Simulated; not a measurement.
**CsBr (Pm-3m): refractive index against wavelength**

The refractive index of CsBr (Pm-3m) below the direct gap (4.53 eV on the mesh) is read from one computed spectrum, n = √(Re ε).

Symmetry: Pm-3m, No. 221, cubic system. Conventional cell: a = 4.286 Å, b = 4.286 Å, c = 4.286 Å, α = 90.00°, β = 90.00°, γ = 90.00°. Cs on site a has 8 Br at 3.71 Å as nearest neighbours. Br on site b is surrounded by 8 Cs at 3.71 Å.

Method: PBE, independent particles, k-mesh 8×8×8 with interpolation inside its cells, Gaussian parameter 0.15 eV.

Launch of the response step: `dft run input.yaml --threads 4 --pin off --max-ram 8192MiB --backend cpu --events-out ev --progress --plain --runs-dir out`. The run took 8 s, on 4 threads of Intel(R) Xeon(R) Platinum 8488C (Sapphire Rapids), on a shared host.

```tsv
wavelength (nm)	photon energy E (eV)	n
1064	1.165	1.8466
850	1.459	1.8544
700	1.771	?
633	1.959	1.8726
532	2.331	1.8907
450	2.755	1.9175
405	3.061	1.9418
```

In the single-oscillator model n² − 1 = E₀E_d/(E₀² − E²), so 1/(n² − 1) = E₀/E_d − E²/(E₀E_d) is linear in E².

Working, on the rows shown:

| x = E² (eV²) | y = 1/(n² − 1) |
| --- | --- |
| 1.35784 | 0.41495 |
| 2.12762 | 0.410038 |
| 3.83641 | 0.398942 |
| 5.43137 | 0.388388 |
| 7.59115 | 0.37358 |
| 9.37179 | 0.360934 |

Means: x̄ = 4.9527, ȳ = 0.39114. Σ(x − x̄)(y − ȳ) = -0.3288, Σ(x − x̄)² = 48.87. Slope = -0.3288 / 48.87 = -0.006729; intercept = ȳ − slope · x̄ = 0.42446. Turned back into n, the line misses the rows shown by at most 0.00093.

**Question.** What does the fit predict for the withheld row, and how well does it do?

**Answer.** At x = 3.1372 the line gives y = 0.40335, that is 1.8653. The run gave 1.8650, so the interpolation is off by 0.00026, 0.3 % of the range in the table.

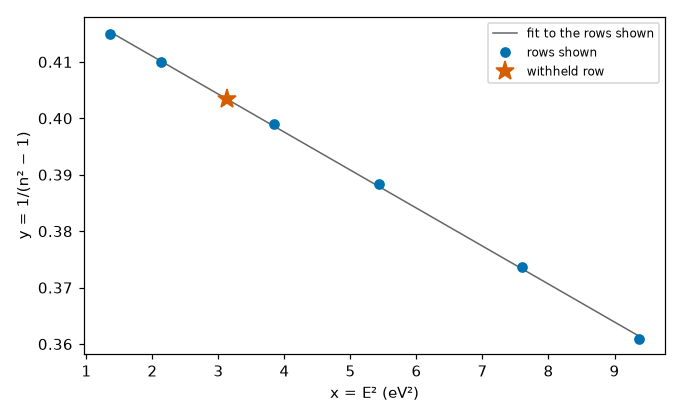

Refitted with all rows, the slope is -0.006733 and the intercept 0.42451. These give E₀ = √(intercept/−slope) = 7.94 eV and E_d = E₀/intercept = 18.7 eV; E₀ is 1.8 times the direct gap. The electronic limit at long wavelengths, without lattice vibrations, is n = √(1 + 1/intercept) = 1.832. The cell comes from an older database entry, whose edges can be off by a per cent or so. Excitons are left out and so are local fields; PBE gaps are as a rule too small. Spin-orbit coupling is left out.

[Logs are printed without paths, hosts, clocks, repeated set-up lines and the standing remarks that a program may print on its own settings, such as how far it seeks lower states.]
